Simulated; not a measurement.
# How the lattice of Al takes up heat

Aluminum (Al, space group Fm3̄m, No. 225), with a = 4.014 Å. The phonons behind the curve were computed with PBEsol by linear response on a 4 × 4 × 4 mesh of wavevectors (a plane-wave cutoff of 420 eV and 24 × 24 × 24 k-points), at the computed lattice constants.

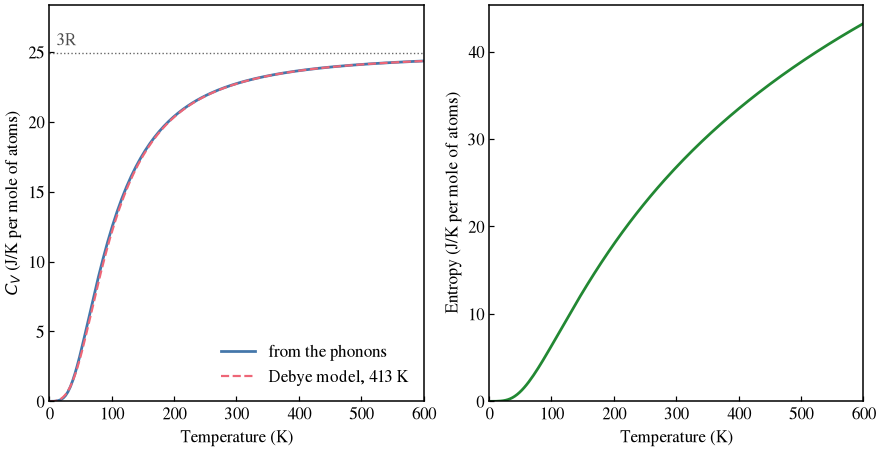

At 300 K the heat capacity is 22.7 J/K per mole of atoms, 91 % of the classical 3R = 24.9. Half of 3R is reached at 101 K and 90 % at 280 K. The highest phonon frequency is 328 cm⁻¹, which corresponds to 472 K: far below that temperature the stiffest modes are hardly excited. The dashed line is a Debye model with 413 K, taken from the second moment of the spectrum. It departs most near 71 K, where it is 0.4 J/K lower than the sum over the computed modes. The vibrational entropy at 300 K is 26.8 J/K per mole of atoms. The calculation is harmonic and at constant volume, so a measured heat capacity at constant pressure lies somewhat higher at high temperature.

Measured cost: 94 s on 4 threads of Arm Neoverse V1, shared host (DFPT phonons, PBEsol, Al, 1 atom, k-mesh 24×24×24, cutoff 420 eV, q-mesh 4×4×4).
